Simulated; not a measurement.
HBr: geometry relaxation

The run: geometry relaxation of HBr. Method and program: RKS PBE0-D4/def2-TZVP.

Figures and captions count atoms from 1; the log counts them from 0 in places.

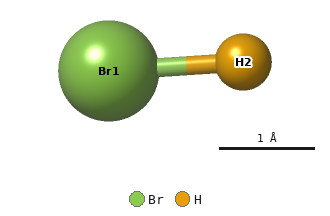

Fig. 1: The structure as given in the input (ball-and-stick view, seen at an oblique angle; atoms are numbered from 1 in the order of the input). Bond lengths as drawn: Br–H 1.43 Å.

**Summary**

```tsv
quantity	value
outcome	converged
total energy	−70054.5783 eV
mean-field energy	−70054.5728 eV
dispersion energy	−0.0055 eV
SCF solution under orbital rotations	stable
largest force (length of the vector) at the end	under 0.001 eV/Å
dipole moment	0.95 D
hardware	8 threads of Arm Neoverse V2, 23 GiB of memory available, shared host
wall time	0.6 s (CPU time 2.7 s)
peak memory	0.54 GiB
```

**Input file**
```yaml
crystal:
  periodic: [false, false, false]
  atoms:
    - {symbol: Br, position_ang: [3.346566, -0.082209, -0.788527]}
    - {symbol: H, position_ang: [2.327160, -0.799868, -0.095068]}
basis:
  gaussian: {orbitals: def2-TZVP}
hamiltonian: {xc: pbe0, dispersion: d4}
relax: {f_tol: 0.005, max_steps: 200}
```

Command:
```bash
dft run in.yaml --threads 8 --pin off --events-out ev --progress --plain --max-ram 19148MiB
```

**Output**
```
Functional definition: PBE0
  name "PBE0"
  cite "Adamo & Barone, J. Chem. Phys. 110, 6158 (1999) doi:10.1063/1.478522"
  cite "Perdew, Burke & Ernzerhof, Phys. Rev. Lett. 77, 3865 (1996) doi:10.1103/PhysRevLett.77.3865"
  parent pbe
  parameter a = 0.25
  parameter kappa = 0.804
  parameter beta = 0.06672455060314922
  exchange = (1 - a)*pbe_x(kappa = kappa, mu = beta*pi^2/3) + a*exact_x
  correlation = pbe_c(beta = beta)
457 factors; their error is unknown
mean field evaluation 1: about -70054.0294 eV, gradient 6.5e0 eV
mean field evaluation 2: about -70054.0947 eV, gradient 3.6e0 eV
mean field evaluation 4: about -70054.1326 eV, gradient 7.0e-2 eV
mean field evaluation 8: about -70054.5723 eV, gradient 6.4e-3 eV
mean field -70054.57231228 eV, -2574.4580477817 hartree, gradient 2.1e-5 eV, S^2 0.000000; 0 other end points of the search recorded, 0 dependent functions left out
the calculation of the forces begins
reference -70054.57232956 eV, -2574.4580484169 hartree; 18, 18 occupied and 36, 36 virtual orbitals, 457 factors
relax step   1: F+E_penalty+E_count = -70054.57783360 eV  Δ(F+E_penalty+E_count) = +0.000e0 eV  max|allowed force component| = 1.104e-1 eV/Å  Δτ_max = 0.0000 Å  (23 SCF iters, accepted)
these checks for a lower state are left out or cut short: starts, cluster_reference, orbital_swaps, neighbouring_geometries, increment
457 factors; their error is unknown
mean field evaluation 16: about -70054.1322 eV, gradient 1.8e-4 eV
mean field -70054.57276736 eV, -2574.4580645055 hartree, gradient 9.2e-6 eV, S^2 0.000000; 0 other end points of the search recorded, 0 dependent functions left out
the calculation of the forces begins
reference -70054.57278463 eV, -2574.4580651404 hartree; 18, 18 occupied and 36, 36 virtual orbitals, 457 factors
relax step   2: F+E_penalty+E_count = -70054.57828703 eV  Δ(F+E_penalty+E_count) = -4.534e-4 eV  max|allowed force component| = 1.957e-2 eV/Å  Δτ_max = 0.0025 Å  (29 SCF iters, accepted)
these checks for a lower state are left out or cut short: starts, cluster_reference, orbital_swaps, neighbouring_geometries, increment
457 factors; their error is unknown
mean field -70054.57278216 eV, -2574.4580650495 hartree, gradient 9.1e-6 eV, S^2 0.000000; 0 other end points of the search recorded, 0 dependent functions left out
the calculation of the forces begins
reference -70054.57279944 eV, -2574.4580656844 hartree; 18, 18 occupied and 36, 36 virtual orbitals, 457 factors
relax step   3: F+E_penalty+E_count = -70054.57830148 eV  Δ(F+E_penalty+E_count) = -1.445e-5 eV  max|allowed force component| = 1.015e-4 eV/Å  Δτ_max = 0.0005 Å  (29 SCF iters, accepted)
457 factors; their error is unknown
mean field evaluation 32: about -70054.1322 eV, gradient 1.2e-4 eV
```

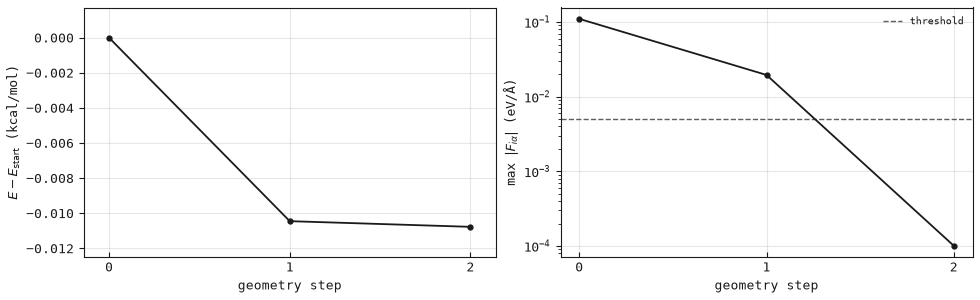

Fig. 2: Progress of the relaxation, step by step (the first geometry is step 0 here and step 1 in the log). No atom moves by more than 0.005 Å after the best rigid fit. Distances before and after: Br1–H2 1.427 → 1.421 Å. After 2 geometry steps the energy has fallen by 0.01 kcal/mol. Largest force component: 0.11 eV/Å at the start, 0.0001 eV/Å at the end. (Atoms are counted from 1 in the order of the input.)

```
mean field -70054.57278216 eV, -2574.4580650495 hartree, gradient 9.1e-6 eV, S^2 0.000000; 1 other end points of the search recorded, 0 dependent functions left out
the calculation of the forces begins
reference -70054.57279944 eV, -2574.4580656844 hartree; 18, 18 occupied and 36, 36 virtual orbitals, 457 factors
Total energy: -70054.57831875 eV, -2574.4582685156 hartree
Atom 0 at     3.344412    -0.083726    -0.787061 Å, force     0.000101     0.000071    -0.000069 eV/Å
Atom 1 at     2.329314    -0.798351    -0.096534 Å, force    -0.000101    -0.000071     0.000069 eV/Å
Dipole moment:    -0.141730    -0.099777     0.096413 e Å
```

**Trajectory as extended XYZ (Å, eV, eV/Å), 3 frames, from step=1 to step=3**
```
2
Properties=species:S:1:pos:R:3:forces:R:3 step=1 energy=-70054.57783
Br    3.3466   -0.0822   -0.7885   -0.1104  -0.0777   0.0751
H     2.3272   -0.7999   -0.0951    0.1104   0.0777  -0.0751
2
Properties=species:S:1:pos:R:3:forces:R:3 step=2 energy=-70054.57829
Br    3.3448   -0.0835   -0.7873   -0.0196  -0.0138   0.0133
H     2.3289   -0.7986   -0.0963    0.0196   0.0138  -0.0133
2
Properties=species:S:1:pos:R:3:forces:R:3 step=3 energy=-70054.57830
Br    3.3444   -0.0837   -0.7871    0.0001   0.0001  -0.0001
H     2.3293   -0.7984   -0.0965   -0.0001  -0.0001   0.0001
```

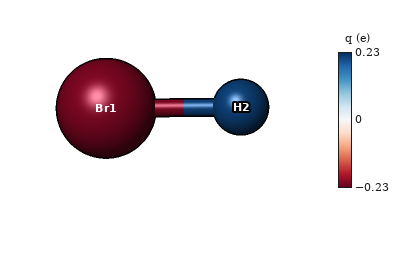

Fig. 3: Mulliken charges, as the colour of each atom (ball-and-stick view, seen on its broad side; atoms are numbered from 1 in the order of the input; Mulliken charges depend strongly on the basis). By element: Br −0.22 and H +0.22 e.
